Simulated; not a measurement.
# Charge state −1 of As_F in MgF2 (P4_2/mnm)

Aim: the structure, spin and electronic states of As_F in MgF2 (P4_2/mnm) with charge −1. The model is a cell of 72 host atoms with 1 F taken out and 1 As put in.

Calculated with an electronic-structure code; plane-wave PAW DFT, PBEsol; relaxation and single points of a defect supercell at fixed charge in a uniform background.

## (1) Set-up

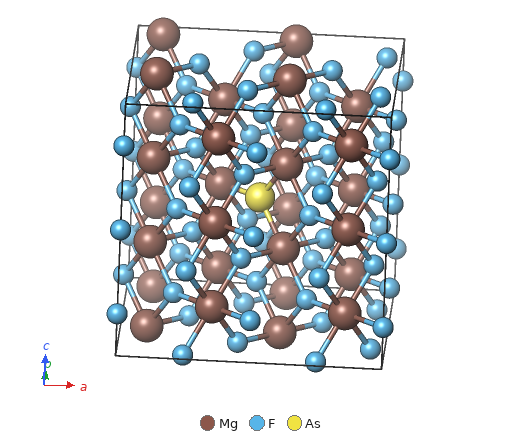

Start, viewed slightly off an axis; magnesium brown, fluorine blue, arsenic yellow. Bonds to atoms that aren't drawn are left out. Some periodic images of atoms are drawn too.

The cell holds 72 atoms: 24 Mg, 47 F and 1 As. Cell: a = 9.279 Å, b = 9.279 Å, c = 9.191 Å, α = 90.0°, β = 90.0°, γ = 90.0°. It derives from MgF2 (space group P4_2/mnm). Nearest the centre at fractional (0.402, 0.598, 0.500): As28 at 0.00 Å, Mg25 at 1.99 Å, Mg62 at 2.00 Å, Mg68 at 2.00 Å, F48 at 2.58 Å, F35 at 2.82 Å, F9 at 2.82 Å, F29 at 2.82 Å. The cell carries charge −1.

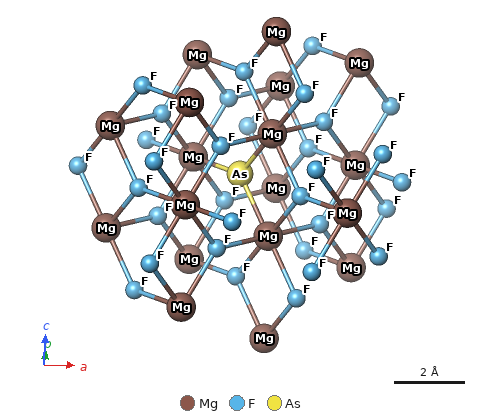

The atoms within 5 Å of the centre.

The host's dielectric constants go in as inputs: (2.03, 2.03, 2.06) for the electrons alone, (5.73, 5.73, 4.84) with the ions, from a response run on this crystal (DFPT, PBEsol) at that run's own cell.

The cell's shortest repeat is 9.2 Å.

Spin is on, and the cell's moment is fixed at 1 μB.

## (2) Relaxation, PBEsol

Each atom starts 0.05 Å or so off its site in a random direction: a symmetric start keeps its symmetry, and would miss off-centre moves and Jahn–Teller distortions. Forces are taken at one point at (¼, ¼, ¼). The cell holds 1 electron more than the neutral one, with a uniform background that keeps it neutral on the whole. The electron count is odd, so at least one spin is unpaired; this run locks the moment at 1 μB.

Input file qm1_M1.relax/input.yaml:

```yaml
crystal:
  lattice:
    - [9.27873723, 0.0, 0.0]
    - [0.0, 9.27873723, 0.0]
    - [0.0, 0.0, 9.19092355]
  atoms:
    - { symbol: Mg, position: [0.25, 0.25, 0.16666667] }
    - { symbol: Mg, position: [0.0, 0.0, 0.0] }
    - { symbol: F, position: [0.34826869, 0.34826869, 0.0] }
    - { symbol: F, position: [0.40173131, 0.09826869, 0.16666667] }
    - { symbol: F, position: [0.15173131, 0.15173131, 0.0] }
    - { symbol: F, position: [0.09826869, 0.40173131, 0.16666667] }
    - { symbol: Mg, position: [0.25, 0.25, 0.5] }
    - { symbol: Mg, position: [0.0, 0.0, 0.33333333] }
    - { symbol: F, position: [0.34826869, 0.34826869, 0.33333333] }
    - { symbol: F, position: [0.40173131, 0.09826869, 0.5] }
    - { symbol: F, position: [0.15173131, 0.15173131, 0.33333333] }
    - { symbol: F, position: [0.09826869, 0.40173131, 0.5] }
    - { symbol: Mg, position: [0.25, 0.25, 0.83333333] }
    - { symbol: Mg, position: [0.0, 0.0, 0.66666667] }
    - { symbol: F, position: [0.34826869, 0.34826869, 0.66666667] }
    - { symbol: F, position: [0.40173131, 0.09826869, 0.83333333] }
    - { symbol: F, position: [0.15173131, 0.15173131, 0.66666667] }
    - { symbol: F, position: [0.09826869, 0.40173131, 0.83333333] }
    - { symbol: Mg, position: [0.25, 0.75, 0.16666667] }
    - { symbol: Mg, position: [0.0, 0.5, 0.0] }
    - { symbol: F, position: [0.34826869, 0.84826869, 0.0] }
    - { symbol: F, position: [0.40173131, 0.59826869, 0.16666667] }
    - { symbol: F, position: [0.15173131, 0.65173131, 0.0] }
    - { symbol: F, position: [0.09826869, 0.90173131, 0.16666667] }
    - { symbol: Mg, position: [0.25, 0.75, 0.5] }
    - { symbol: Mg, position: [0.0, 0.5, 0.33333333] }
    - { symbol: F, position: [0.34826869, 0.84826869, 0.33333333] }
    - { symbol: As, position: [0.40173131, 0.59826869, 0.5] }
    - { symbol: F, position: [0.15173131, 0.65173131, 0.33333333] }
    - { symbol: F, position: [0.09826869, 0.90173131, 0.5] }
    - { symbol: Mg, position: [0.25, 0.75, 0.83333333] }
    - { symbol: Mg, position: [0.0, 0.5, 0.66666667] }
    - { symbol: F, position: [0.34826869, 0.84826869, 0.66666667] }
    - { symbol: F, position: [0.40173131, 0.59826869, 0.83333333] }
    - { symbol: F, position: [0.15173131, 0.65173131, 0.66666667] }
    - { symbol: F, position: [0.09826869, 0.90173131, 0.83333333] }
    - { symbol: Mg, position: [0.75, 0.25, 0.16666667] }
    - { symbol: Mg, position: [0.5, 0.0, 0.0] }
    - { symbol: F, position: [0.84826869, 0.34826869, 0.0] }
    - { symbol: F, position: [0.90173131, 0.09826869, 0.16666667] }
    - { symbol: F, position: [0.65173131, 0.15173131, 0.0] }
    - { symbol: F, position: [0.59826869, 0.40173131, 0.16666667] }
    - { symbol: Mg, position: [0.75, 0.25, 0.5] }
    - { symbol: Mg, position: [0.5, 0.0, 0.33333333] }
    - { symbol: F, position: [0.84826869, 0.34826869, 0.33333333] }
    - { symbol: F, position: [0.90173131, 0.09826869, 0.5] }
    - { symbol: F, position: [0.65173131, 0.15173131, 0.33333333] }
    - { symbol: F, position: [0.59826869, 0.40173131, 0.5] }
    - { symbol: Mg, position: [0.75, 0.25, 0.83333333] }
    - { symbol: Mg, position: [0.5, 0.0, 0.66666667] }
    - { symbol: F, position: [0.84826869, 0.34826869, 0.66666667] }
    - { symbol: F, position: [0.90173131, 0.09826869, 0.83333333] }
    - { symbol: F, position: [0.65173131, 0.15173131, 0.66666667] }
    - { symbol: F, position: [0.59826869, 0.40173131, 0.83333333] }
    - { symbol: Mg, position: [0.75, 0.75, 0.16666667] }
    - { symbol: Mg, position: [0.5, 0.5, 0.0] }
    - { symbol: F, position: [0.84826869, 0.84826869, 0.0] }
    - { symbol: F, position: [0.90173131, 0.59826869, 0.16666667] }
    - { symbol: F, position: [0.65173131, 0.65173131, 0.0] }
    - { symbol: F, position: [0.59826869, 0.90173131, 0.16666667] }
    - { symbol: Mg, position: [0.75, 0.75, 0.5] }
    - { symbol: Mg, position: [0.5, 0.5, 0.33333333] }
    - { symbol: F, position: [0.84826869, 0.84826869, 0.33333333] }
    - { symbol: F, position: [0.90173131, 0.59826869, 0.5] }
    - { symbol: F, position: [0.65173131, 0.65173131, 0.33333333] }
    - { symbol: F, position: [0.59826869, 0.90173131, 0.5] }
    - { symbol: Mg, position: [0.75, 0.75, 0.83333333] }
    - { symbol: Mg, position: [0.5, 0.5, 0.66666667] }
    - { symbol: F, position: [0.84826869, 0.84826869, 0.66666667] }
    - { symbol: F, position: [0.90173131, 0.59826869, 0.83333333] }
    - { symbol: F, position: [0.65173131, 0.65173131, 0.66666667] }
    - { symbol: F, position: [0.59826869, 0.90173131, 0.83333333] }
  host:
    repeats: [2, 2, 3]
    atoms:
      - { symbol: Mg, position: [0.5, 0.5, 0.5] }
      - { symbol: Mg, position: [0.0, 0.0, 0.0] }
      - { symbol: F, position: [0.69653738, 0.69653738, 0.0] }
      - { symbol: F, position: [0.80346262, 0.19653738, 0.5] }
      - { symbol: F, position: [0.30346262, 0.30346262, 0.0] }
      - { symbol: F, position: [0.19653738, 0.80346262, 0.5] }
total_charge: -1
basis:
  ecutwfc: 420
  xc_grid: 2
hamiltonian:
  xc: pbesol
  pseudopotentials: { kind: paw, paw: { folder: soft_1 }, xc_functional: pbe }
kpoints:
  mp_grid: { grid: [1, 1, 1], shift: [0.25, 0.25, 0.25] }
magnetization:
  spin_polarized: true
  initial_magnetization: 1
  spin_locking: { lock_magnetization: hard }
scf:
  occupations: { method: fixed }
  max_iter: 80
output:
  forces: true
  charged_corrections:
    epsilon: [2.03, 2.03, 2.06]
    static_epsilon: [5.73, 5.73, 4.84]
    defect_position: [0.401731, 0.598269, 0.5]
relax:
  f_tol: 0.02
  max_steps: 80
  random_displacement: { amplitude: 0.05, seed: 1495 }
checkpoint:
  write: "../qm1_M1.relax.run"
  compress: false
  write_wavefunctions: true
  write_every: 100000
```

Started as:

```console
dft run input.yaml --threads 4 --pin off --max-ram 15073MiB --backend cpu --events-out ev --progress --plain --runs-dir out
```

Numbers of over 12 decimals in the logs are rounded to 6 here.

Output:

```text
[... repeated set-up lines and file paths are left out, and long positions are rounded to six places ...]
Engine: dft, aarch64-unknown-linux-gnu
Pseudopotentials: kind: paw
Pseudopotential: Mg, paw, valence charge 10, recommended cutoff 420 eV (normal), soft_1/Mg.paw
Pseudopotential: F, paw, valence charge 7, recommended cutoff 420 eV (normal), soft_1/F.paw
Pseudopotential: As, paw, valence charge 15, recommended cutoff 420 eV (normal), soft_1/As.paw
Functional definition: PBEsol
  exchange = pbesol_x
  correlation = pbesol_c
Crystal: 72 atoms, lattice volume = 791.292 Å³
Basis set: ecut = 420 eV, 15483 PW (Γ), exchange–correlation on 128×128×128 points (8 copies of the dense FFT grid, shifted against one another)
Bands: 365, of which v1, the nominal top of the filled ones, is band 293 counted from 1 (292 counted from 0)
Symmetry: 1 space group operations
k-points: 1
Non-local potential: Mg, projectors of the file, l = 0: 3, l = 1: 2, l = 2: 1
Non-local potential: F, projectors of the file, l = 0: 2, l = 1: 2, l = 2: 1
Non-local potential: As, projectors of the file, l = 0: 2, l = 1: 2, l = 2: 3, l = 3: 1
PAW form: soft (Blöchl's): semilocal exchange-correlation on the pseudo side does not see the compensation charge
PAW frozen core: Mg, regenerated for the run's functional, and the local potential with it (the file was generated under x = pbe(κ = 0.804, μ = 0.219515), c = pbe(β = 0.066725))
PAW frozen core: F, regenerated for the run's functional, and the local potential with it (the file was generated under x = pbe(κ = 0.804, μ = 0.219515), c = pbe(β = 0.066725))
PAW frozen core: As, regenerated for the run's functional, and the local potential with it (the file was generated under x = pbe(κ = 0.804, μ = 0.219515), c = pbe(β = 0.066725))
PAW one-centre angular grid: Mg, 110 points (default); XC on 64 Gauss nodes
PAW one-centre angular grid: F, 110 points (default); XC on 64 Gauss nodes
PAW one-centre angular grid: As, 590 points (default); XC on 64 Gauss nodes
Initial density: superposition of atomic densities (chi_scale 0.1, normalization cell, long waves 1 % of neutral atoms scaled as one to the charged cell's electrons (reshape's long-wave potential 1.01 eV rms, cloud 1.98 Å wide))
Starting moments: Σ|m| = 1 μB on 72 of 72 sites
Initial wavefunctions: pseudopotential atomic-orbital guess
Functional: x = pbesol(κ = 0.804, μ = 0.123457), c = pbesol(β = 0.046)
SCF iter   1: F=—  HF=-88476.727266 eV  |F-HF|=—  |Δ(HF+E_count)|=         —  Δρ=6.83e-2 (↑6.49e-2 ↓6.83e-2)  dr2=1.66e2  dr2_m=2.54e-1  M=1.000 μB ∫|m|=1.052 μB  β_m=0.30  ethr=3.10e-3  ⟨swp⟩=6.0  Hψ=2478  notcnv=0  defer=136
preconditioner: auto → Resta (q_TF=auto, 2.594 Å⁻¹)  ε∞=3.1  [insulator: Δε(μ)=0.127 eV  Ē_g=17.743 eV  n_scr=250 (ndim 8)  ℏωp=25.8 eV  f_vac=0.005  ε∞_Penn≈3.1]
spin=Collinear: Resta preconditioning applied to the charge; magnetization (m = ρ↑ − ρ↓) channel mixes plain (no charge-response kernel on spin).
SCF iter   2: F=—  HF=-88439.869853 eV  |F-HF|=—  |Δ(HF+E_count)|=    3.69e1  Δρ=3.65e-2 (↑3.52e-2 ↓3.65e-2)  dr2=6.19e1  dr2_m=4.96e-2  M=1.000 μB ∫|m|=1.041 μB  β_m=0.47  ethr=3.10e-3  ⟨swp⟩=3.5  Hψ=1343  notcnv=0  defer=137
SCF iter   3: F=—  HF=-88423.575187 eV  |F-HF|=—  |Δ(HF+E_count)|=    1.63e1  Δρ=1.45e-2 (↑1.28e-2 ↓1.45e-2)  dr2=6.26e0  dr2_m=1.15e-1  M=1.000 μB ∫|m|=1.114 μB  β_m=0.54  ethr=3.10e-3  ⟨swp⟩=3.0  Hψ=1333  notcnv=0  defer=140
SCF iter   4: F=—  HF=-88422.230164 eV  |F-HF|=—  |Δ(HF+E_count)|=    1.35e0  Δρ=5.67e-3 (↑5.67e-3 ↓5.40e-3)  dr2=9.62e-1  dr2_m=1.59e-2  M=1.000 μB ∫|m|=1.087 μB  β_m=0.59  ethr=1.07e-3  ⟨swp⟩=2.0  Hψ=1181  notcnv=0  defer=139
SCF iter   5: F=—  HF=-88422.071052 eV  |F-HF|=—  |Δ(HF+E_count)|=   1.59e-1  Δρ=2.00e-3 (↑1.86e-3 ↓2.00e-3)  dr2=1.34e-1  dr2_m=1.27e-3  M=1.000 μB ∫|m|=1.073 μB  β_m=0.68  ethr=1.64e-4  ⟨swp⟩=2.0  Hψ=1141  notcnv=0  defer=140
SCF iter   6: F=—  HF=-88422.072384 eV  |F-HF|=—  |Δ(HF+E_count)|=   1.33e-3  Δρ=5.64e-4 (↑5.64e-4 ↓5.45e-4)  dr2=9.75e-3  dr2_m=4.06e-5  M=1.000 μB ∫|m|=1.065 μB  β_m=0.82  ethr=2.29e-5  ⟨swp⟩=3.0  Hψ=1016  notcnv=0  defer=141
SCF iter   7: F=—  HF=-88422.079832 eV  |F-HF|=—  |Δ(HF+E_count)|=   7.45e-3  Δρ=2.36e-4 (↑2.36e-4 ↓2.36e-4)  dr2=1.17e-3  dr2_m=2.17e-6  M=1.000 μB ∫|m|=1.062 μB  β_m=0.81  ethr=1.67e-6  ⟨swp⟩=2.0  Hψ=1059  notcnv=0  defer=141
SCF iter   8: F=—  HF=-88422.080109 eV  |F-HF|=—  |Δ(HF+E_count)|=   2.76e-4  Δρ=1.13e-4 (↑1.12e-4 ↓1.13e-4)  dr2=2.55e-4  dr2_m=1.16e-6  M=1.000 μB ∫|m|=1.062 μB  β_m=0.77  ethr=2.01e-7  ⟨swp⟩=2.0  Hψ=1057  notcnv=0  defer=141
SCF iter   9: F=—  HF=-88422.080151 eV  |F-HF|=—  |Δ(HF+E_count)|=   4.25e-5  Δρ=2.03e-5 (↑1.81e-5 ↓2.03e-5)  dr2=9.84e-6  dr2_m=2.90e-7  M=1.000 μB ∫|m|=1.062 μB  β_m=0.82  ethr=1.71e-9  ⟨swp⟩=3.0  Hψ=2332  notcnv=0
SCF iter  10: F=-88422.080164 eV  HF=-88422.080163 eV  |F-HF|=8.45e-7  |Δ(HF+E_count)|=   1.18e-5  Δρ=7.26e-6 (↑6.35e-6 ↓7.26e-6)  dr2=1.21e-6  dr2_m=3.69e-8  M=1.000 μB ∫|m|=1.061 μB  ethr=1.68e-9  ⟨swp⟩=3.5  Hψ=1869  notcnv=0
SCF 1 converged in 10 iterations: F = -88422.080164 eV  dr2 = 1.21e-6
  greatest PAW one-centre occupation: 1.001 electrons in one spin orbital (limit 2), on the Mg atom at site 24 (counted from 0), in its partial waves of l = 1
relax step   1: F+E_penalty+E_count = -88422.08016376 eV  Δ(F+E_penalty+E_count) = +0.000e0 eV  max|allowed force component| = 6.851e0 eV/Å  Δτ_max = 0.0000 Å  (10 SCF iters, dr2 threshold 1.00e-5 eV, accepted)
[... the SCF cycles and remarks between the steps are left out from here to the last step ...]
relax step   2: F+E_penalty+E_count = -88425.93034686 eV  Δ(F+E_penalty+E_count) = -3.850e0 eV  max|allowed force component| = 2.953e0 eV/Å  Δτ_max = 0.1947 Å  (6 SCF iters, dr2 threshold 1.00e-4 eV, accepted)
relax step   3: F+E_penalty+E_count = -88428.09065607 eV  Δ(F+E_penalty+E_count) = -2.160e0 eV  max|allowed force component| = 1.592e0 eV/Å  Δτ_max = 0.2000 Å  (6 SCF iters, dr2 threshold 1.00e-4 eV, accepted)
relax step   4: F+E_penalty+E_count = -88428.61557463 eV  Δ(F+E_penalty+E_count) = -5.249e-1 eV  max|allowed force component| = 1.221e-1 eV/Å  Δτ_max = 0.2000 Å  (6 SCF iters, dr2 threshold 1.00e-4 eV, accepted)
relax step   5: F+E_penalty+E_count = -88428.63555998 eV  Δ(F+E_penalty+E_count) = -1.999e-2 eV  max|allowed force component| = 1.329e-1 eV/Å  Δτ_max = 0.1938 Å  (9 SCF iters, dr2 threshold 9.31e-7 eV, accepted)
relax step   6: F+E_penalty+E_count = -88428.64629682 eV  Δ(F+E_penalty+E_count) = -1.074e-2 eV  max|allowed force component| = 1.296e-1 eV/Å  Δτ_max = 0.0484 Å  (7 SCF iters, dr2 threshold 1.10e-6 eV, accepted)
relax step   7: F+E_penalty+E_count = -88428.65079818 eV  Δ(F+E_penalty+E_count) = -4.501e-3 eV  max|allowed force component| = 1.126e-2 eV/Å  Δτ_max = 0.0236 Å  (5 SCF iters, dr2 threshold 1.60e-5 eV, accepted)
iter 1 solved again at ethr=3.84e-10 eV; its pass at ethr=3.10e-3 eV (dr2=2.25e-6 eV) is discarded
SCF iter   1: F=—  HF=-88428.650799 eV  |F-HF|=—  |Δ(HF+E_count)|=         —  Δρ=1.06e-5 (↑1.05e-5 ↓1.06e-5)  dr2=2.25e-6  dr2_m=1.28e-8  M=1.000 μB ∫|m|=1.067 μB  β_m=0.30  ethr=3.84e-10  ⟨swp⟩=1.0  Hψ=1786  notcnv=0  defer=136
SCF iter   2: F=—  HF=-88428.650799 eV  |F-HF|=—  |Δ(HF+E_count)|=   2.50e-7  Δρ=6.44e-6 (↑6.32e-6 ↓6.44e-6)  dr2=9.52e-7  dr2_m=6.90e-9  M=1.000 μB ∫|m|=1.067 μB  β_m=0.53  ethr=3.84e-10  ⟨swp⟩=2.0  Hψ=987  notcnv=0  defer=136
SCF iter   3: F=—  HF=-88428.650799 eV  |F-HF|=—  |Δ(HF+E_count)|=   4.29e-8  Δρ=1.87e-6 (↑1.75e-6 ↓1.87e-6)  dr2=1.16e-7  dr2_m=1.62e-9  M=1.000 μB ∫|m|=1.067 μB  β_m=0.61  ethr=1.63e-10  ⟨swp⟩=2.0  Hψ=993  notcnv=0  defer=136
SCF iter   4: F=-88428.650799 eV  HF=-88428.650799 eV  |F-HF|=1.08e-9  |Δ(HF+E_count)|=   5.59e-8  Δρ=8.94e-7 (↑8.94e-7 ↓8.47e-7)  dr2=1.35e-8  dr2_m=3.14e-10  M=1.000 μB ∫|m|=1.067 μB  ethr=1.71e-11  ⟨swp⟩=4.0  Hψ=2301  notcnv=0
SCF 8 converged in 4 iterations: F = -88428.650799 eV  dr2 = 1.35e-8
relax step   8: F+E_penalty+E_count = -88428.65079904 eV  Δ(F+E_penalty+E_count) = -8.602e-7 eV  max|allowed force component| = 1.165e-2 eV/Å  Δτ_max = 0.0000 Å  (4 SCF iters, accepted)
NSCF: frozen V_eff on 1 k-points
the band table was solved once a step of the walk had ended and its energy, with any forces and stress, was formed, with the checks that follow a solve (3049 applications of the Hamiltonian). They found nothing against the state; [...]
SCF converged after 4 iterations
Magnetization: 1.0000 μB (293.0000 up, 292.0000 down)
Absolute magnetization: 1.0669 μB (∫|ρ↑−ρ↓|, with the PAW one-centre terms)
Spin contamination: 0.0026 ħ² per cell (⟨S²⟩ above its minimum at these occupations)
Per-site moments (μB) at R_I (Å): [(8.64857162946909e-5, 0.797040), (-9.207260189421746e-7, 0.800660), (6.488720708113917e-5, 0.823986), [... 69 left out ...]
Free energy (F): -88428.650799 eV
Harris-Foulkes:  -88428.650799 eV  (|F-HF|=1.08e-9)
Internal energy: -88428.650799 eV  (E = F + TS)
E sigma→0 (E₀):  -88428.650799 eV
Fermi energy:    7.310675 (↑ 7.073103, ↓ 7.310675) eV
--- Per-component energies (eV) ---
  E_band       = -9971.045060
  E_kinetic    = 11174.891887
  E_local      = -67263.932018  (includes V_loc(G=0)·N_el)
  E_nonlocal   = 8412.538145
  E_hartree    = 23905.026505
  E_xc         = -4315.572093
  E_vxc        = -5558.114618  (∫ρ·V_xc dr)
  E_paw        = -18245.809799  (= ΣΔE_a)
  E_vpaw       = -4546.512113  (= ΣTr[D̂ρ^β])
  E_aug_tail   = 0.029101  (compensation charges beyond the density's cutoff)
  E_ewald      = -42100.196457
  E_core_change = 4.373931  (= ΣΔE_core)
  E_smearing   = -0.000000  (= −TS)
  E_closure    = 0.000000  (closes the sum)
  E_deformation_potential = -13.130461  (in the stress; not in F)
  Σ components = -88428.650799   (vs F -88428.650799, Δ=0.00e0)
--- Forces (eV/Å), atoms counted from 1 ---
  atom   1  Mg     0.00256100     0.00278371     0.00062563
  atom   2  Mg     0.00074379     0.00033709    -0.00031146
  [... 12 atoms left out ...]
  atom  15  F     -0.00440947     0.00051597     0.00169576
  [... 9 atoms left out ...]
  atom  25  Mg     0.01165139     0.00666673     0.00118257
  [... 2 atoms left out ...]
  atom  28  As     0.00314454    -0.00172810    -0.00072344
  atom  29  F     -0.00211588    -0.00404377     0.00339485
  [... 3 atoms left out ...]
  atom  33  F     -0.00094300     0.00525951     0.00283651
  [... 1 atom left out ...]
  atom  35  F     -0.00307443    -0.00467317    -0.00334196
  [... 12 atoms left out ...]
  atom  48  F      0.00928822     0.00417192    -0.00054968
  [... 13 atoms left out ...]
  atom  62  Mg    -0.01060397    -0.00617653     0.00541548
  [... 5 atoms left out ...]
  atom  68  Mg    -0.00749380    -0.00483357    -0.00442065
  [... 2 atoms left out ...]
  atom  71  F     -0.00577256    -0.00177484    -0.00407242
  [... 1 atom left out ...]
  max |Σ_I F_I| component: 1.79e-5 eV/Å
--- Charged-cell corrections in eV (Makov–Payne, q = -1.000 e, ε = [5.730, 5.730, 4.840]) ---
  F (periodic)     = -88428.650799  (uncorrected; the corrections below are reported, never added to it)
  E_corr1          = +0.406973  (monopole, q²α_M/2ε̄L, of the cell on which ε is isotropic)
  F Makov-Payne    = -88428.243826  (F + E_corr1; no measured alignment; for a localised charge, not one spread in a band: unchecked)
  no potential alignment in this run, which stands beside a crystal: run the host's input off dft write-host-input, and read the two finished runs by dft place-levels (neither reads a slab, a wire or a sheet, whose cell leaves a vacuum)
--- Band table (eV) ---
  k-point 0 ↑: bands = ["-68.2307", "-68.1721", "-68.1491", "-68.1482", [... 357 left out ...] "18.0196", "18.0579", "18.0834", "18.1493"]
  k-point 0 ↓: bands = ["-68.2283", "-68.1720", "-68.1491", "-68.1482", [... 357 left out ...] "18.0408", "18.0735", "18.1000", "18.1648"]
--- Relaxed structure (8 steps of the walk, 8 accepted, 0 SCFs on fresh bases) ---
  F+E_penalty+E_count = -88428.65079904 eV   max|allowed force component| = 1.165e-2 eV/Å
  atoms:
    - { symbol: Mg, position: [0.251864, 0.245769, 0.164265] }
    - { symbol: Mg, position: [0.002148, -0.000638, -0.000394] }
    [... 12 atoms left out ...]
    - { symbol: F, position: [0.372060, 0.317752, 0.679139] }
    [... 9 atoms left out ...]
    - { symbol: Mg, position: [0.219005, 0.786318, 0.499888] }
    [... 2 atoms left out ...]
    - { symbol: As, position: [0.356555, 0.580065, 0.499042] }
    - { symbol: F, position: [0.110512, 0.684837, 0.320283] }
    [... 3 atoms left out ...]
    - { symbol: F, position: [0.333055, 0.869406, 0.671054] }
    [... 1 atom left out ...]
    - { symbol: F, position: [0.111099, 0.684299, 0.678990] }
    [... 12 atoms left out ...]
    - { symbol: F, position: [0.620960, 0.397913, 0.499627] }
    [... 13 atoms left out ...]
    - { symbol: Mg, position: [0.517170, 0.483188, 0.321825] }
    [... 5 atoms left out ...]
    - { symbol: Mg, position: [0.516980, 0.484011, 0.677074] }
    [... 2 atoms left out ...]
    - { symbol: F, position: [0.660924, 0.646813, 0.670973] }
    [... 1 atom left out ...]
```

It took 4.2 min on 4 threads of Arm Neoverse V1, shared host; peak memory 3.2 GiB; 16 min of CPU time.

[end of part 1 of 2]

[Logs are printed without paths, hosts, clocks, repeated set-up lines and the standing remarks that a program may print on its own settings, such as how far it seeks lower states.]

[Hosts, paths, dates, database ids (printed as entryN), source tags and the programs' standing remarks are cut or masked in the printed files.]

[A defect's name tells the site on which it was built; relaxed atoms can leave that site.]

[For some hosts the program warned that the k-mesh of the response run may be too coarse for force constants and the static dielectric constant; such warnings are not shown here.]
